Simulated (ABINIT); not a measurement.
# AgBr (Fm-3m): a self-consistent loop beyond G0W0, cycle by cycle, part 4 of 4

Aim: iterate the self-energy on AgBr (Fm-3m) and follow the gap from cycle to cycle.

ABINIT 10.8.3; LDA and many-body steps on it, plane waves. Known limits of the many-body steps: not at the basis limit; d shell near the gap, gap tends to lie low; no spin-orbit coupling; coarse k mesh.

So far. Step 20 (QSGW, cycle 6): Against the cycle before, the gap moves by −0.032 eV.

The database entry behind the starting cell differs from later determinations by our own check (about 0.6 % short of the room-temperature cell), so it need not match the best structure at ambient conditions.

### Step 23. QSGW, cycle 7

This step: QSGW on LDA, plane waves, norm-conserving pseudopotentials.

run.abi

```
acell 3*1.0 Angstrom
rprim 
  -0.000000000000 2.870150000000 2.870150000000
  2.870150000000 0.000000000000 2.870150000000
  2.870150000000 2.870150000000 0.000000000000
ntypat 2
znucl 47 35
natom 2
typat 1 2
xred 
  0.000000000000 0.000000000000 0.000000000000
  0.500000000000 0.500000000000 0.500000000000
pp_dirpath "pseudos"
pseudos "Ag.upf, Br.upf"
ecut 39
ngkpt 4 4 4
nshiftk 1
shiftk 0 0 0
kptopt 1
chksymbreak 0
istwfk *1
occopt 1
irdwfk 1
optdriver 4
nband 48
gwcalctyp 28
ecutsigx 39
symsigma 0
nkptgw 8
kptgw 
  0.0000000000 0.0000000000 0.0000000000
  0.2500000000 0.0000000000 0.0000000000
  0.5000000000 0.0000000000 0.0000000000
  0.2500000000 0.2500000000 0.0000000000
  0.5000000000 0.2500000000 0.0000000000
  -0.2500000000 0.2500000000 0.0000000000
  0.5000000000 0.5000000000 0.0000000000
  -0.2500000000 0.5000000000 0.2500000000
bdgw 
  6 21
  6 21
  6 21
  6 21
  6 21
  6 21
  6 21
  6 21
ecuteps 4
irdscr 1
ppmodel 1
irdqps 1
rhoqpmix 0.3
indata_prefix "in"
outdata_prefix "out"
tmpdata_prefix "tmp"
```

The run is started by

```bash
$ OMP_NUM_THREADS=1 mpirun -n 8 abinit run.abi > log
```

Numbers of over 12 decimals in the logs are rounded to 6 here.

Output:

```text
.Version 10.8.3 of ABINIT. v10.8.2 released Aug 2026.

 Symmetries : space group Fm -3 m (#225); Bravais cF (face-center cubic)
[... echo of the input left out ...]
== DATASET  1 ==================================================================
-   mpi_nproc: 8, omp_nthreads: 1 (-1 if OMP is not activated)

--- !DatasetInfo
iteration_state: {dtset: 1, }
dimensions: {natom: 2, nkpt: 8, mband: 48, nsppol: 1, nspinor: 1, nspden: 1, mpw: 3727, }
cutoff_energies: {ecut:  39.0, pawecutdg:  -1.0, }
[...]
.  kptgw no:  3; Maximum DeltaE = (  -0.006  -0.000) for band index: 16
[...]
.  kptgw no:  7; Maximum DeltaE = (  -0.005   0.002) for band index: 16
.  kptgw no:  8; Maximum DeltaE = (   0.011  -0.000) for band index: 13

== END DATASET(S) ==============================================================
================================================================================

 -outvars: echo values of variables after computation  --------
           etotal      0.0000000000E+00
            nband          48
             nkpt           8
          spgroup         225
 [... the other variables as echoed above ...]

 Calculation completed.
```

Wall time 47 s (8 MPI ranks of Arm Neoverse V1, shared host); peak memory 2.8 GiB.

Numbers from this step:

- quasiparticle gap on the mesh: 2.426 eV
- gap of the density functional on the mesh: 0.3742 eV
- k of the valence top: 0.5, 0, 0
- k of the conduction bottom: 0, 0, 0
- least direct quasiparticle gap on the computed points: 4.333 eV

Against the cycle before, the gap moves by −0.021 eV.

### Step 24. Screening, 4×4×4 mesh, 48 bands, screening to 108.8 eV

This step: RPA screening on LDA, plane waves, norm-conserving pseudopotentials.

run.abi

```
acell 3*1.0 Angstrom
rprim 
  -0.000000000000 2.870150000000 2.870150000000
  2.870150000000 0.000000000000 2.870150000000
  2.870150000000 2.870150000000 0.000000000000
ntypat 2
znucl 47 35
natom 2
typat 1 2
xred 
  0.000000000000 0.000000000000 0.000000000000
  0.500000000000 0.500000000000 0.500000000000
pp_dirpath "pseudos"
pseudos "Ag.upf, Br.upf"
ecut 39
ngkpt 4 4 4
nshiftk 1
shiftk 0 0 0
kptopt 1
chksymbreak 0
istwfk *1
occopt 1
irdwfk 1
optdriver 3
nband 48
ecuteps 4
inclvkb 2
awtr 1
symchi 1
gwcalctyp 28
mbpt_sciss 2.244 eV
nqptdm 1
qptdm 
  0 0 0
indata_prefix "in"
outdata_prefix "out"
tmpdata_prefix "tmp"
```

Output:

```text
.Version 10.8.3 of ABINIT. v10.8.2 released Aug 2026.

 Symmetries : space group Fm -3 m (#225); Bravais cF (face-center cubic)
[... echo of the input left out ...]
== DATASET  1 ==================================================================
-   mpi_nproc: 8, omp_nthreads: 1 (-1 if OMP is not activated)

--- !DatasetInfo
iteration_state: {dtset: 1, }
dimensions: {natom: 2, nkpt: 8, mband: 48, nsppol: 1, nspinor: 1, nspden: 1, mpw: 3727, }
cutoff_energies: {ecut:  39.0, pawecutdg:  -1.0, }
[...]
[... chi0 elements left out ...]
 For q-point:  0.000010 0.000020 0.000030
  dielectric constant =   5.5856
  dielectric constant without local fields =   5.9381

  Average fulfillment of the sum rule on Im[epsilon] for q-point    1 :     43.22  [%]
[... wings left out ...]
== END DATASET(S) ==============================================================
================================================================================

 -outvars: echo values of variables after computation  --------
           etotal      0.0000000000E+00
            nband          48
             nkpt           8
          spgroup         225
 [... the other variables as echoed above ...]

 Calculation completed.
```

Elapsed: 3.3 s, on 8 MPI ranks; peak memory 1 GiB.

Numbers from this step:

```
ε∞ with local fields, on this mesh, along the program's q direction : 5.586
the same without local fields                                       : 5.938
plasma frequency                                                    : 27.53 eV
plane waves in the screening matrix                                 : 113
```

This screening uses the functional's bands under a rigid shift, the mean opening of the cycle before.

### Step 25. Screening, 4×4×4 mesh, 48 bands, screening to 108.8 eV

This step: RPA screening on LDA from quasiparticle energies and orbitals, plane waves, norm-conserving pseudopotentials.

run.abi, as its differences from that of step 24:

```diff
@@ -29,7 +29,13 @@
 symchi 1
+irdqps 1
 gwcalctyp 28
-mbpt_sciss 2.244 eV
-nqptdm 1
+nqptdm 7
 qptdm 
-  0 0 0
+  0.2500000000 0.0000000000 0.0000000000
+  0.5000000000 0.0000000000 0.0000000000
+  0.2500000000 0.2500000000 0.0000000000
+  0.5000000000 0.2500000000 0.0000000000
+  -0.2500000000 0.2500000000 0.0000000000
+  0.5000000000 0.5000000000 0.0000000000
+  -0.2500000000 0.5000000000 0.2500000000
 indata_prefix "in"
```

mrgscr.stdin

```
2
merged
q0_SCR
out_SCR
1
```

The run is started by

```bash
$ OMP_NUM_THREADS=1 mpirun -n 8 abinit run.abi > log; mrgscr < mrgscr.stdin
```

Output:

```text
.Version 10.8.3 of ABINIT. v10.8.2 released Aug 2026.

 Symmetries : space group Fm -3 m (#225); Bravais cF (face-center cubic)
[... echo of the input left out ...]
== DATASET  1 ==================================================================
-   mpi_nproc: 8, omp_nthreads: 1 (-1 if OMP is not activated)

--- !DatasetInfo
iteration_state: {dtset: 1, }
dimensions: {natom: 2, nkpt: 8, mband: 48, nsppol: 1, nspinor: 1, nspden: 1, mpw: 3727, }
cutoff_energies: {ecut:  39.0, pawecutdg:  -1.0, }
[...]
q-point number  1        q = ( 0.250000, 0.000000, 0.000000) [r.l.u.]
--------------------------------------------------------------------------------
[... chi0 elements left out ...]
  Average fulfillment of the sum rule on Im[epsilon] for q-point    2 :     63.39  [%]

--------------------------------------------------------------------------------
  q-point number  2        q = ( 0.500000, 0.000000, 0.000000) [r.l.u.]
--------------------------------------------------------------------------------
[... chi0 elements left out ...]
  Average fulfillment of the sum rule on Im[epsilon] for q-point    3 :     54.43  [%]

 [... 5 further q-points ...]
```

Elapsed: 6 s, on 8 MPI ranks; peak memory 0.98 GiB; 47 s of CPU time.

This step gave:

```yaml
plasma_frequency: 27.53 eV
plane_waves_in_the_screening_matrix: 113
```

This screening reads the quasiparticle levels of the cycle before.

### Step 26. QSGW, cycle 8

This step: QSGW on LDA, plane waves, norm-conserving pseudopotentials.

run.abi, as its differences from that of step 25:

```diff
@@ -23,12 +23,10 @@
 irdwfk 1
-optdriver 3
+optdriver 4
 nband 48
-ecuteps 4
-inclvkb 2
-awtr 1
-symchi 1
-irdqps 1
 gwcalctyp 28
-nqptdm 7
-qptdm 
+ecutsigx 39
+symsigma 0
+nkptgw 8
+kptgw 
+  0.0000000000 0.0000000000 0.0000000000
   0.2500000000 0.0000000000 0.0000000000
@@ -40,2 +38,16 @@
   -0.2500000000 0.5000000000 0.2500000000
+bdgw 
+  6 21
+  6 21
+  6 21
+  6 21
+  6 21
+  6 21
+  6 21
+  6 21
+ecuteps 4
+irdscr 1
+ppmodel 1
+irdqps 1
+rhoqpmix 0.3
 indata_prefix "in"
```

The run is started by

```bash
$ OMP_NUM_THREADS=1 mpirun -n 8 abinit run.abi > log
```

Output:

```text
.Version 10.8.3 of ABINIT. v10.8.2 released Aug 2026.

 Symmetries : space group Fm -3 m (#225); Bravais cF (face-center cubic)
[... echo of the input left out ...]
== DATASET  1 ==================================================================
-   mpi_nproc: 8, omp_nthreads: 1 (-1 if OMP is not activated)

--- !DatasetInfo
iteration_state: {dtset: 1, }
dimensions: {natom: 2, nkpt: 8, mband: 48, nsppol: 1, nspinor: 1, nspden: 1, mpw: 3727, }
cutoff_energies: {ecut:  39.0, pawecutdg:  -1.0, }
[...]
.  kptgw no:  3; Maximum DeltaE = (  -0.004   0.000) for band index: 16
[...]
.  kptgw no:  7; Maximum DeltaE = (  -0.003  -0.000) for band index: 15
.  kptgw no:  8; Maximum DeltaE = (  -0.003   0.000) for band index: 14

== END DATASET(S) ==============================================================
================================================================================

 -outvars: echo values of variables after computation  --------
           etotal      0.0000000000E+00
            nband          48
             nkpt           8
          spgroup         225
 [... the other variables as echoed above ...]

 Calculation completed.
```

Wall time 47 s (8 MPI ranks); peak memory 2.8 GiB.

Numbers from this step:

| Item | Value |
| --- | --- |
| quasiparticle gap on the mesh | 2.414 eV |
| gap of the density functional on the mesh | 0.3742 eV |
| k of the valence top | 0.5, 0, 0 |
| k of the conduction bottom | 0, 0, 0 |
| least direct quasiparticle gap on the computed points | 4.323 eV |

Against the cycle before, the gap moves by −0.012 eV.

### Step 27. The runs together

Times are wall times on 8 MPI ranks of Arm Neoverse V1, shared host, good to a factor of about two. A run's time includes the screening step that it read.

| run | mesh | bands | screening cutoff (eV) | DFT gap (eV) | gap on the mesh (eV) | direct (eV) | ε∞ used | time |
| --- | --- | --- | --- | --- | --- | --- | --- | --- |
| G0W0 | 4×4×4 | 48 | 108.8 | 0.374 | 1.665 | 3.662 | 7.75 | 10 s |
| QSGW, cycle 1 | 4×4×4 | 48 | 108.8 | 0.374 | 1.953 | 3.968 | 7.75 | 53 s |
| QSGW, cycle 2 | 4×4×4 | 48 | 108.8 | 0.374 | 2.379 | 4.321 | 5.92 | 56 s |
| QSGW, cycle 3 | 4×4×4 | 48 | 108.8 | 0.374 | 2.510 | 4.419 | 5.63 | 56 s |
| QSGW, cycle 4 | 4×4×4 | 48 | 108.8 | 0.374 | 2.511 | 4.412 | 5.55 | 56 s |
| QSGW, cycle 5 | 4×4×4 | 48 | 108.8 | 0.374 | 2.479 | 4.380 | 5.54 | 57 s |
| QSGW, cycle 6 | 4×4×4 | 48 | 108.8 | 0.374 | 2.447 | 4.351 | 5.56 | 56 s |
| QSGW, cycle 7 | 4×4×4 | 48 | 108.8 | 0.374 | 2.426 | 4.333 | 5.57 | 56 s |
| QSGW, cycle 8 | 4×4×4 | 48 | 108.8 | 0.374 | 2.414 | 4.323 | 5.59 | 56 s |

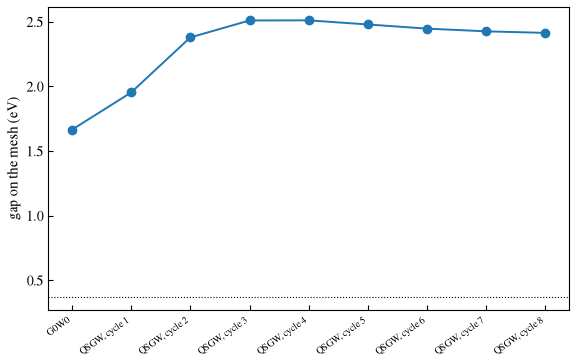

The gap through the cycles; the dotted line is the starting gap.

### Step 28. Results

```yaml
g0w0: 1.665 eV
qsgw_cycle_1: 1.953 eV
qsgw_cycle_2: 2.379 eV
qsgw_cycle_3: 2.510 eV
qsgw_cycle_4: 2.511 eV
qsgw_cycle_5: 2.479 eV
qsgw_cycle_6: 2.447 eV
qsgw_cycle_7: 2.426 eV
qsgw_cycle_8: 2.414 eV
known_limits: not at the basis limit; d shell near the gap, gap tends to lie low; no spin-orbit coupling; coarse k mesh
```

What this shows: Only the bands that the input lists are updated; the others, empty or deep, keep the functional's energies or take a rigid shift. QSGW ends at 2.41 eV, +0.75 eV from G0W0, after 8 cycles that took 7.3 min beside the first screening; the last moved the gap by 0.012 eV. Bands and cutoff are finite, so the gap is not at the basis limit. The miss can reach some tenths of an eV and take either sign; the mesh is an error of its own. The 4×4×4 mesh is coarse for this cell, which bears on the long-range parts of exchange and screening. In the updated screening the q = 0 part is built from Kohn-Sham bands under a rigid shift, the other q from the quasiparticle levels. A d shell, filled or nearly so, lies near the gap. One-shot GW converges very slowly in bands there, not always from below, and on a semilocal start the gap tends to come out low; starts rich in exact exchange can overshoot instead. The many-body steps are scalar-relativistic: spin-orbit coupling is not in them.

[Paths, hosts, dates, memory and timing lines, banners, echoed tables and standing remarks are left out of the program output.]

[Logs are printed without paths, hosts, clocks, repeated set-up lines and the standing remarks that a program may print on its own settings, such as how far it seeks lower states.]

[Runs of the session that timed out or met a known fault of the program may be left out.]

[Hosts, paths, dates, database ids (printed as entryN), source tags and the programs' standing remarks are cut or masked in the printed files.]

[G0W0 gaps are taken among the corrected bands and points alone; a level outside them can change the order at an edge.]

[Where the unnamed code stands beside ABINIT at settings called matched, ABINIT's density can come from a denser mesh and the files from another edition; pairs whose starting gaps differed by over 0.03 eV were left out, so agreement reads better than it is.]
